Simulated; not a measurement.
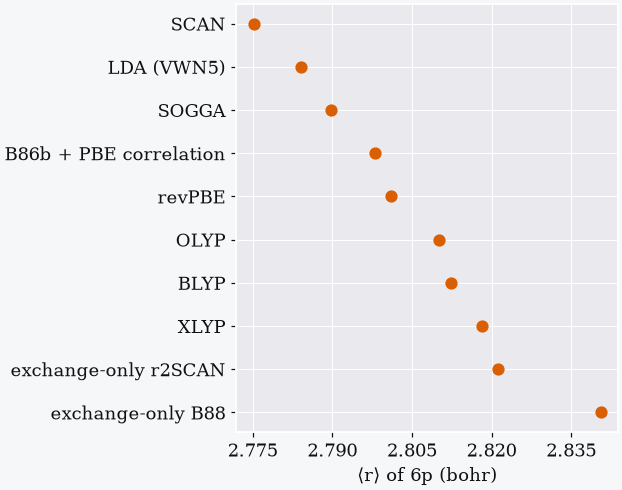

The bismuth ion Bi⁺; electrons: [Xe] 4f14 5d10 6s2 6p2. All runs are scalar-relativistic and spherical, computed with the in-house radial solver. The plot shows the mean radius (bohr) of the 6p orbital by 10 methods.

### Rank the methods.

The most compact is SCAN (2.775) and the most diffuse exchange-only B88 (2.841), a spread of 2.3 %. In order (bohr): SCAN (2.775), LDA (VWN5) (2.784), SOGGA (2.790), B86b + PBE correlation (2.798), revPBE (2.801), OLYP (2.810), BLYP (2.812), XLYP (2.818), exchange-only r2SCAN (2.821), exchange-only B88 (2.841).

Cost: 10 timed runs behind this needed 0.16 to 0.34 s of wall time each (median 0.29 s), on one thread (processor not recorded).
